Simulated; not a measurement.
# AlO2: properties at the relaxed cell

The task, for AlO2: compare with the cell as listed.

Computed with an electronic-structure code (DFT PBE, scalar-relativistic, plane waves, PAW, unless a step's input says otherwise).

1 further run of the same task is left out (it didn't finish).

## 1. Starting point

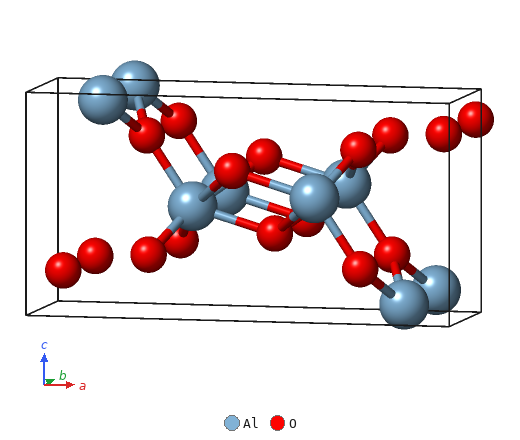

Start, viewed slightly off an axis; aluminium light blue, oxygen red. 1×2×1 cells are drawn.

Coordinates:

```cif
data_structure
_symmetry_space_group_name_H-M 'Pnma'
_symmetry_Int_Tables_number 62
_cell_length_a 9.3491
_cell_length_b 2.9170
_cell_length_c 4.8204
_cell_angle_alpha 90.000
_cell_angle_beta 90.000
_cell_angle_gamma 90.000
_cell_volume 131.46
loop_
_atom_site_label
_atom_site_type_symbol
_atom_site_symmetry_multiplicity
_atom_site_Wyckoff_symbol
_atom_site_fract_x
_atom_site_fract_y
_atom_site_fract_z
_atom_site_occupancy
Al1 Al 4 c 0.16290 0.25000 0.95796 1
O1 O 4 c 0.77097 0.25000 0.23003 1
O2 O 4 c 0.96857 0.25000 0.84536 1
```

This cell was relaxed beforehand with the same method: volume 10.95 Å³/atom, gap on the mesh 0.14 eV, site moments up to 0.8 μB.

## 2. The cell as listed, for comparison

input.yaml

```yaml
crystal:
  lattice:
    - [9.44, 0.0, 0.0]
    - [0.0, 2.84, 0.0]
    - [0.0, 0.0, 4.42]
  atoms:
    - { symbol: Al, position: [0.146, 0.25, 0.952] }
    - { symbol: Al, position: [0.854, 0.75, 0.048] }
    - { symbol: Al, position: [0.354, 0.75, 0.452] }
    - { symbol: Al, position: [0.646, 0.25, 0.548] }
    - { symbol: O, position: [0.801, 0.25, 0.287] }
    - { symbol: O, position: [0.199, 0.75, 0.713] }
    - { symbol: O, position: [0.699, 0.75, 0.787] }
    - { symbol: O, position: [0.301, 0.25, 0.213] }
    - { symbol: O, position: [0.944, 0.25, 0.802], spin: 0.91 }
    - { symbol: O, position: [0.056, 0.75, 0.198], spin: 0.91 }
    - { symbol: O, position: [0.556, 0.75, 0.302], spin: 0.91 }
    - { symbol: O, position: [0.444, 0.25, 0.698], spin: 0.91 }
basis:
  ecutwfc: 420
kpoints:
  mp_grid: { grid: [4, 12, 8] }
hamiltonian:
  xc: pbe
scf:
  occupations: { method: gaussian, width: 0.01 }
output:
  forces: true
  stress: true
  eigenvalues: true
  populations: true
magnetization:
  spin_polarized: true
```

Command:

```
dft run input.yaml --threads 2 --pin off --max-ram 5120MiB --backend cpu --events-out ev --progress --plain --runs-dir out
```

The log of the run, shortened:

```text
[...]
SCF converged after 14 iterations
Magnetization: 4.0000 μB (32.0000 up, 28.0000 down)
Absolute magnetization: 4.1571 μB (∫|ρ↑−ρ↓|, with the PAW one-centre terms)
Spin contamination: 0.0131 ħ² per cell (⟨S²⟩ above its minimum at these occupations)
[...]
Free energy (F): -6694.469988 eV
[...]
E sigma→0 (E₀):  -6694.469876 eV
Entropy (-TS):   -0.000225 eV (-0.019 meV/atom)
Fermi energy:    5.038099 eV
[...]
--- Forces (eV/Å), atoms counted from 1 ---
  atom   1  Al    -0.49402055     0.00000000     0.16536218
  atom   2  Al     0.49402055     0.00000000    -0.16536218
  atom   3  Al     0.49402055     0.00000000     0.16536218
  atom   4  Al    -0.49402055     0.00000000    -0.16536218
  atom   5  O     -0.47193369     0.00000000     0.30828905
  atom   6  O      0.47193369     0.00000000    -0.30828905
  atom   7  O      0.47193369     0.00000000     0.30828905
  atom   8  O     -0.47193369     0.00000000    -0.30828905
[...]
--- Stress (GPa, compression-positive) ---
       -1.443800       0.000000       0.000000
        0.000000       4.582559       0.000000
        0.000000       0.000000      -3.356829
  P = ⅓ Tr σ = -0.0727 GPa (-0.727 kbar)
--- Band table (eV; the first three rows and the last of 210) ---
[...]
--- Löwdin populations: 12 sites ---
  site symbol       q [e]    m [muB]
     0     Al      1.7140    -0.0466
     1     Al      1.7140    -0.0466
     2     Al      1.7140    -0.0466
     3     Al      1.7140    -0.0466
     4      O      6.6905     0.3206
     5      O      6.6905     0.3206
     6      O      6.6905     0.3206
     7      O      6.6905     0.3206
     8      O      6.4906     0.7297
     9      O      6.4906     0.7297
    10      O      6.4906     0.7297
    11      O      6.4906     0.7297
  spilling = 0.006994 (of n_electrons = 60.000000)
```

Wall time 2 min (2 threads of Intel Xeon at 2.50GHz (Skylake/Cascade Lake), shared host); peak memory 0.92 GiB.

Per atom:

```
atom  moment in the atom's sphere (μB)  Löwdin electrons
 Al1                              0.00              1.71
 Al2                              0.00              1.71
 Al3                              0.00              1.71
 Al4                              0.00              1.71
  O5                              0.26              6.69
  O6                              0.26              6.69
  O7                              0.26              6.69
  O8                              0.26              6.69
  O9                              0.63              6.49
 O10                              0.63              6.49
 O11                              0.63              6.49
 O12                              0.63              6.49
```

The Löwdin counts miss 0.42 of the 60 electrons, which the atomic orbitals do not span, so they are no charges.

## 3. Changing settings: xc_grid 4

Edit input.yaml of step 2 so:

```diff
@@ -20,2 +20,3 @@
   ecutwfc: 420
+  xc_grid: 4
 kpoints:
@@ -28,5 +29,4 @@
   forces: true
+  eigenvalues: true
   stress: true
-  eigenvalues: true
-  populations: true
 magnetization:
```

Command:

```
dft run input.yaml --threads 2 --pin off --max-ram 5120MiB --backend cpu --events-out ev --progress --plain --runs-dir out
```

The log of the run:

```text
Warning: RAYON_NUM_THREADS=2 ignored (pool sized by the plan → 2); use --threads N
Engine: dft, x86_64-unknown-linux-gnu
Pseudopotentials: kind: paw
Pseudopotential: Al, paw, valence charge 3, recommended cutoff 420 eV (normal), Al.paw
Pseudopotential: O, paw, valence charge 6, recommended cutoff 420 eV (normal), O.paw
Functional definition: PBE
  parameter kappa = 0.804
  parameter beta = 0.06672455060314922
  exchange = pbe_x(kappa = kappa, mu = beta*pi^2/3)
  correlation = pbe_c(beta = beta)
Crystal: 12 atoms, lattice volume = 118.498 Å³
Basis set: ecut = 420 eV, 2325 PW (Γ), exchange–correlation on 256×80×120 points (64 copies of the dense FFT grid, shifted against one another)
Bands: 44, of which v1, the nominal top of the filled ones, is band 30 counted from 1 (29 counted from 0)
Symmetry: 8 space group operations
Space group: Pnma (ITA 62), of the structure as read, at distance tolerance 4.9e-5 Å
Magnetic group: BNS 62.441 (UNI 539), of the structure as read, at distance tolerance 4.9e-5 Å
k-points: 105 of 384
Non-local potential: Al, projectors of the file, l = 0: 2, l = 1: 2, l = 2: 1
Non-local potential: O, projectors of the file, l = 0: 2, l = 1: 2, l = 2: 1
PAW form: soft (Blöchl's): semilocal exchange-correlation on the pseudo side does not see the compensation charge
PAW one-centre angular grid: Al, 110 points (default); XC on 64 Gauss nodes
PAW one-centre angular grid: O, 110 points (default); XC on 64 Gauss nodes
Initial density: superposition of atomic densities (chi_scale 0.1, normalization cell, long waves kept (reshape's long-wave potential 0.03 eV rms))
Starting moments: Σ|m| = 3.64 μB on 4 of 12 sites
Initial wavefunctions: pseudopotential atomic-orbital guess
Functional: x = pbe(κ = 0.804, μ = 0.2195149727645171), c = pbe(β = 0.06672455060314922)
SCF iter   1: F=—  HF=-6697.886388 eV  |F-HF|=—  |Δ(HF+E_count)|=         —  Δρ=6.82e-2 (↑6.19e-2 ↓6.82e-2)  dr2=1.76e1  dr2_m=6.51e-1  M=3.953 μB ∫|m|=4.021 μB  β_m=1.00  ethr=3.10e-3  ⟨swp⟩=7.8  Hψ=44582  notcnv=0  defer=79
preconditioner: auto → Kerker (q_TF=auto, 2.436 Å⁻¹)  [metal: Δε(μ)=0.010 eV  Ē_g=17.089 eV  σ=0.010 eV  W_gap=0.45  n_scr=22 (ndim 8)  ℏωp=26.4 eV  f_vac=0.000  D(μ)=3.25/eV (n_scr^D=18)]
spin=Collinear: Kerker preconditioning applied to the charge; magnetization (m = ρ↑ − ρ↓) channel mixes plain (no charge-response kernel on spin).
SCF iter   2: F=—  HF=-6695.094503 eV  |F-HF|=—  |Δ(HF+E_count)|=    2.79e0  Δρ=3.38e-2 (↑3.38e-2 ↓2.88e-2)  dr2=4.30e0  dr2_m=9.82e-2  M=3.982 μB ∫|m|=4.102 μB  β_m=0.30  ethr=3.10e-3  ⟨swp⟩=2.1  Hψ=18157  notcnv=0  defer=1797
spin-set hold released at iteration 2 (site moments show no strong build): the magnetisation degrees of freedom join the quasi-Newton model from the next iteration; the mixer history was kept
SCF iter   3: F=—  HF=-6694.417391 eV  |F-HF|=—  |Δ(HF+E_count)|=   6.77e-1  Δρ=3.62e-2 (↑1.64e-2 ↓3.62e-2)  dr2=1.33e0  dr2_m=3.78e-1  M=3.733 μB ∫|m|=3.887 μB  β_m=0.18  ethr=3.10e-3  ⟨swp⟩=2.1  Hψ=14374  notcnv=0  defer=1793
SCF iter   4: F=—  HF=-6694.382321 eV  |F-HF|=—  |Δ(HF+E_count)|=   3.51e-2  Δρ=1.63e-2 (↑1.53e-2 ↓1.63e-2)  dr2=4.80e-1  dr2_m=1.42e-1  M=3.937 μB ∫|m|=4.040 μB  β_m=0.30  ethr=2.22e-3  ⟨swp⟩=2.3  Hψ=12002  notcnv=0  defer=1708
SCF iter   5: F=—  HF=-6694.431333 eV  |F-HF|=—  |Δ(HF+E_count)|=   4.90e-2  Δρ=1.92e-2 (↑8.02e-3 ↓1.92e-2)  dr2=3.12e-1  dr2_m=1.35e-1  M=3.953 μB ∫|m|=4.077 μB  β_m=0.57  ethr=8.00e-4  ⟨swp⟩=2.7  Hψ=14488  notcnv=0  defer=1701
SCF iter   6: F=—  HF=-6694.478678 eV  |F-HF|=—  |Δ(HF+E_count)|=   4.73e-2  Δρ=7.89e-3 (↑2.48e-3 ↓7.89e-3)  dr2=1.42e-1  dr2_m=1.37e-2  M=4.000 μB ∫|m|=4.165 μB  β_m=0.62  ethr=5.20e-4  ⟨swp⟩=2.2  Hψ=12128  notcnv=0  defer=1696
SCF iter   7: F=—  HF=-6694.470160 eV  |F-HF|=—  |Δ(HF+E_count)|=   8.52e-3  Δρ=2.91e-3 (↑1.35e-3 ↓2.91e-3)  dr2=2.46e-2  dr2_m=2.17e-3  M=4.000 μB ∫|m|=4.163 μB  β_m=0.81  ethr=2.37e-4  ⟨swp⟩=1.1  Hψ=9265  notcnv=0  defer=1687
SCF iter   8: F=—  HF=-6694.470126 eV  |F-HF|=—  |Δ(HF+E_count)|=   3.39e-5  Δρ=1.51e-3 (↑2.90e-4 ↓1.51e-3)  dr2=3.01e-3  dr2_m=7.34e-4  M=4.000 μB ∫|m|=4.157 μB  β_m=0.91  ethr=4.11e-5  ⟨swp⟩=3.3  Hψ=13387  notcnv=0  defer=1706
SCF iter   9: F=—  HF=-6694.470261 eV  |F-HF|=—  |Δ(HF+E_count)|=   1.35e-4  Δρ=1.14e-3 (↑1.57e-4 ↓1.14e-3)  dr2=2.53e-3  dr2_m=2.88e-4  M=4.000 μB ∫|m|=4.156 μB  β_m=0.95  ethr=5.01e-6  ⟨swp⟩=1.6  Hψ=8302  notcnv=0  defer=1707
SCF iter  10: F=—  HF=-6694.470020 eV  |F-HF|=—  |Δ(HF+E_count)|=   2.41e-4  Δρ=1.19e-4 (↑1.19e-4 ↓1.18e-4)  dr2=8.38e-5  dr2_m=5.46e-6  M=4.000 μB ∫|m|=4.155 μB  β_m=0.98  ethr=4.22e-6  ⟨swp⟩=1.4  Hψ=8080  notcnv=0  defer=1707
SCF iter  11: F=—  HF=-6694.470081 eV  |F-HF|=—  |Δ(HF+E_count)|=   6.07e-5  Δρ=1.43e-4 (↑4.31e-5 ↓1.43e-4)  dr2=3.34e-5  dr2_m=4.33e-6  M=4.000 μB ∫|m|=4.156 μB  β_m=0.99  ethr=1.40e-7  ⟨swp⟩=2.6  Hψ=12799  notcnv=0  defer=1707
SCF iter  12: F=—  HF=-6694.470078 eV  |F-HF|=—  |Δ(HF+E_count)|=   2.69e-6  Δρ=2.82e-5 (↑9.75e-6 ↓2.82e-5)  dr2=1.16e-6  dr2_m=2.14e-7  M=4.000 μB ∫|m|=4.156 μB  β_m=0.99  ethr=5.57e-8  ⟨swp⟩=2.0  Hψ=12304  notcnv=0  defer=1707
SCF iter  13: F=—  HF=-6694.470078 eV  |F-HF|=—  |Δ(HF+E_count)|=   8.00e-8  Δρ=8.98e-6 (↑3.24e-6 ↓8.98e-6)  dr2=1.25e-7  dr2_m=2.58e-8  M=4.000 μB ∫|m|=4.156 μB  β_m=1.00  ethr=1.94e-9  ⟨swp⟩=2.5  Hψ=13763  notcnv=0  defer=1707
SCF iter  14: F=-6694.470078 eV  HF=-6694.470078 eV  |F-HF|=7.58e-10  |Δ(HF+E_count)|=   1.36e-8  Δρ=1.29e-6 (↑1.15e-6 ↓1.29e-6)  dr2=7.50e-9  dr2_m=5.03e-10  M=4.000 μB ∫|m|=4.156 μB  ethr=1.67e-10  ⟨swp⟩=13.8  Hψ=45142  notcnv=0
SCF 1 converged in 14 iterations: F = -6694.470078 eV  dr2 = 7.50e-9
SCF converged after 14 iterations
Magnetization: 4.0000 μB (32.0000 up, 28.0000 down)
Absolute magnetization: 4.1571 μB (∫|ρ↑−ρ↓|, with the PAW one-centre terms)
Spin contamination: 0.0131 ħ² per cell (⟨S²⟩ above its minimum at these occupations)
Per-site moments (μB) at R_I (Å): [(-0.003811552942420324, 0.7586702429874014), (-0.0038115529424202392, 0.7586702429874013), (-0.003811552942420178, 0.7586702429874014), (-0.0038115529424202744, 0.7586702429874013), (0.26439733605485805, 0.7586702429874013), (0.2643973360548581, 0.7586702429874014), (0.26439733605485777, 0.7586702429874013), (0.26439733605485777, 0.7586702429874014), (0.6336160406727702, 0.8167588481187392), (0.6336160406727702, 0.8167588481187394), (0.6336160406727709, 0.8167588481187394), (0.6336160406727709, 0.8167588481187393)]
Free energy (F): -6694.470078 eV
Harris-Foulkes:  -6694.470078 eV  (|F-HF|=7.58e-10)
Internal energy: -6694.469854 eV  (E = F + TS)
E sigma→0 (E₀):  -6694.469966 eV
Entropy (-TS):   -0.000225 eV (-0.019 meV/atom)
Fermi energy:    5.038103 eV
--- Per-component energies (eV) ---
  E_band       = -84.152451
  E_kinetic    = 1507.214761
  E_local      = -2842.556797  (includes V_loc(G=0)·N_el)
  E_nonlocal   = 423.356398
  E_hartree    = 1000.073900
  E_xc         = -751.510469
  E_vxc        = -872.101357  (∫ρ·V_xc dr)
  E_paw        = -3133.926102  (= ΣΔE_a)
  E_vpaw       = -300.234419  (= ΣTr[D̂ρ^β])
  E_aug_tail   = 0.019423  (compensation charges beyond the density's cutoff)
  E_ewald      = -2897.140968
  E_smearing   = -0.000225  (= −TS)
  E_closure    = -0.000000  (closes the sum)
  Σ components = -6694.470078   (vs F -6694.470078, Δ=0.00e0)
--- Forces (eV/Å), atoms counted from 1 ---
  atom   1  Al    -0.49401279     0.00000000     0.16536202
  atom   2  Al     0.49401279     0.00000000    -0.16536202
  atom   3  Al     0.49401279     0.00000000     0.16536202
  atom   4  Al    -0.49401279     0.00000000    -0.16536202
  atom   5  O     -0.47193481     0.00000000     0.30829552
  atom   6  O      0.47193481     0.00000000    -0.30829552
  atom   7  O      0.47193481     0.00000000     0.30829552
  atom   8  O     -0.47193481     0.00000000    -0.30829552
  atom   9  O      0.57243346    -0.00000000     1.03825614
  atom  10  O     -0.57243346    -0.00000000    -1.03825614
  atom  11  O     -0.57243346    -0.00000000     1.03825614
  atom  12  O      0.57243346    -0.00000000    -1.03825614
  max |Σ_I F_I| component: 3.33e-16 eV/Å
--- Stress (GPa, compression-positive) ---
       -1.443723       0.000000       0.000000
        0.000000       4.582654       0.000000
        0.000000       0.000000      -3.356772
  P = ⅓ Tr σ = -0.0726 GPa (-0.726 kbar)
--- Band table (eV; the first three rows and the last of 210) ---
  k-point 0 ↑: bands = ["-14.1233", "-13.4257", "-13.3095", "-12.0755", "-11.9231", "-11.7909", "-11.7724", "-11.4998", "-1.1774", "-0.6741", "0.1770", "1.0161", "1.0580", "1.1793", "1.4840", "2.1565", "2.3583", "2.6804", "2.8825", "2.9087", "3.0814", "3.0989", "3.4900", "3.6041", "3.6827", "3.8208", "4.0292", "4.2115", "4.2539", "4.6608", "4.6622", "4.8218", "11.6194", "13.7623", "14.4042", "14.4152", "15.4961", "16.2087", "16.4356", "16.8491", "18.0774", "18.7528", "18.8348", "19.0084"]
  k-point 1 ↑: bands = ["-14.0765", "-13.4128", "-13.2605", "-12.0896", "-11.9812", "-11.8698", "-11.7563", "-11.5238", "-1.1394", "-0.5192", "0.0841", "0.7051", "0.7733", "1.6515", "1.7931", "2.0418", "2.3917", "2.5404", "2.9151", "2.9155", "3.1458", "3.2188", "3.5883", "3.5987", "3.6508", "3.7820", "4.1086", "4.2038", "4.2474", "4.4138", "4.6257", "4.7813", "11.8285", "13.8429", "14.3817", "14.5001", "15.4645", "16.0868", "16.2305", "16.9091", "18.0640", "18.5902", "18.8595", "19.1198"]
  k-point 2 ↑: bands = ["-13.9440", "-13.3927", "-13.1182", "-12.1349", "-12.1262", "-12.0528", "-11.7400", "-11.5808", "-1.0379", "-0.2041", "-0.1294", "0.5135", "0.6565", "1.5193", "2.1569", "2.3267", "2.4641", "2.4867", "2.9207", "3.0104", "3.3030", "3.4311", "3.5755", "3.5797", "3.6733", "3.7933", "3.8297", "4.1881", "4.2301", "4.2327", "4.5234", "4.6166", "12.3620", "14.0870", "14.3395", "14.6750", "15.3789", "15.6092", "16.1707", "16.6417", "18.1854", "18.3262", "18.8192", "18.9815"]
  k-point 104 ↓: bands = ["-11.5832", "-11.5832", "-11.5832", "-11.5832", "-10.9113", "-10.9113", "-10.9113", "-10.9113", "-0.4042", "-0.4042", "-0.4042", "-0.4042", "0.7845", "0.7845", "0.7845", "0.7845", "2.3598", "2.3598", "2.3598", "2.3598", "3.7212", "3.7212", "3.7212", "3.7212", "4.4488", "4.4488", "4.4488", "4.4488", "5.4485", "5.4485", "5.4485", "5.4485", "15.8033", "15.8033", "15.8033", "15.8033", "16.7987", "16.7987", "16.7987", "16.7987", "18.9817", "18.9817", "18.9817", "18.9817"]
```

It took 1.7 min on 2 threads of Intel Xeon at 2.50GHz (Skylake/Cascade Lake), shared host; peak memory 1 GiB.

```
    run     ending  energy change  pressure (GPa)  gap (eV)  abs. moment (μB)  force (eV/Å)  cycles     time
 step 2  converged              0            -0.1      0.00              4.16          1.19      14    2 min
variant  converged   0.0 meV/atom            -0.1      0.00              4.16          1.19      14  1.7 min
```

Changing the numerical grids hardly moves the energy: 0.0 meV/atom.

(Continued in part 2 of 2.)
